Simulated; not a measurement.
# Counting the atoms in a cell of IrO₂

IrO₂ (space group P4₂/mnm, No. 136), with a = 4.472 Å and c = 3.154 Å. This is the relaxed structure, by PBEsol.

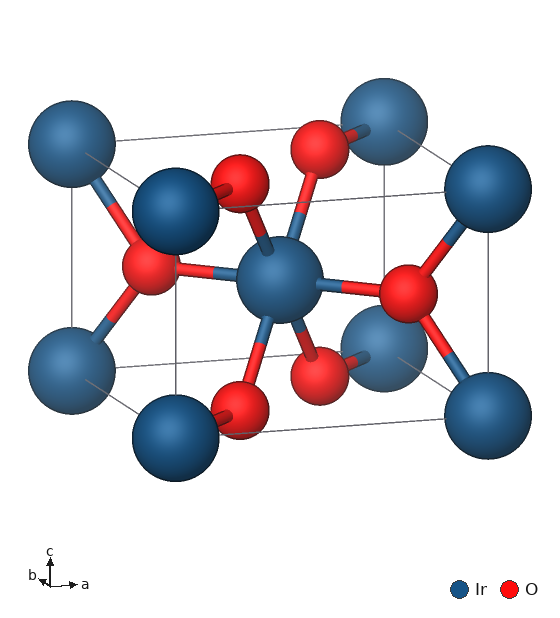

An atom on a face belongs half to this cell, one on an edge a quarter and one at a corner an eighth, since the neighbouring cells share it. That gives:

| element | place | drawn | share of each | atoms |
| --- | --- | --- | --- | --- |
| Ir | at a corner | 8 | 1/8 | 1 |
| Ir | inside | 1 | 1 | 1 |
| O | on a face | 4 | 1/2 | 2 |
| O | inside | 2 | 1 | 2 |

So the cell holds 2 Ir and 4 O, which is two formula units of IrO₂.

Its volume is 63.07 Å³ and the atoms in it weigh 448.43 u, so the density is 448.43 × 1.6605 / 63.07 = 11.81 g/cm³.

Run time: 14 s on 4 threads of Arm Neoverse V2, shared host (cell relaxation, PBEsol, IrO2, 6 atoms, k-mesh 9×9×12, cutoff 420 eV).
